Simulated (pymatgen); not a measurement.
# Which form of PbI₂O₆?

PbI₂O₆ is shown here in two structures: orthorhombic Pbcn with a = 16.767 Å, b = 5.559 Å and c = 6.067 Å, and triclinic P1̄ with a = 6.952 Å, b = 7.095 Å, c = 13.237 Å, α = 85.6°, β = 86.4° and γ = 63.1°; both cells were computed by DFT. Both patterns are computed, not measured: kinematic X-ray intensities for Cu Kα radiation (1.5418 Å) from 2° to 25°, with B factors of 0.4 to 1.0 Å² and neutral spherical atoms. Lines under 1 % of the strongest are left out.

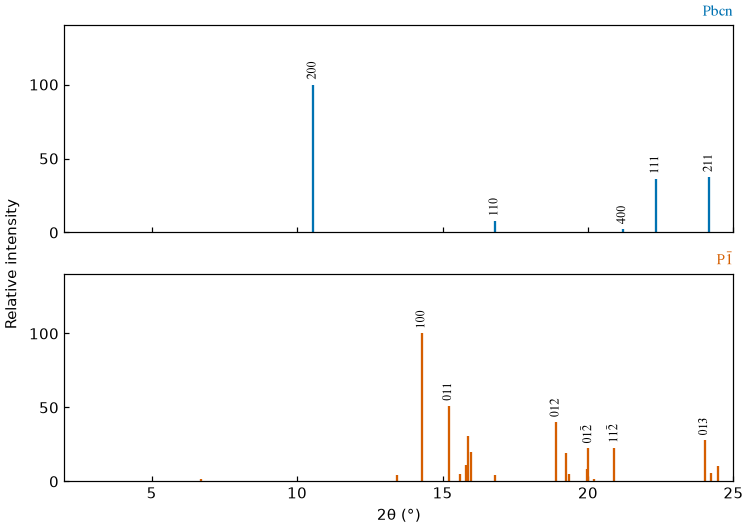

A line at 10.55° (100 %) points to Pbcn: P1̄ has none within 0.6° of it. A line at 14.29° (100 %) points to P1̄: Pbcn has none within 0.6° of it. The Pbcn form takes 15.7 Å³ an atom, the P1̄ form 16.1 Å³. The simulation doesn't tell which of the two is stable.

Run times and hardware (pymatgen, X-ray powder pattern, PbI2O6): 2 runs, 2.9 to 3 s each, on 1 thread of Arm Neoverse N1, shared host.
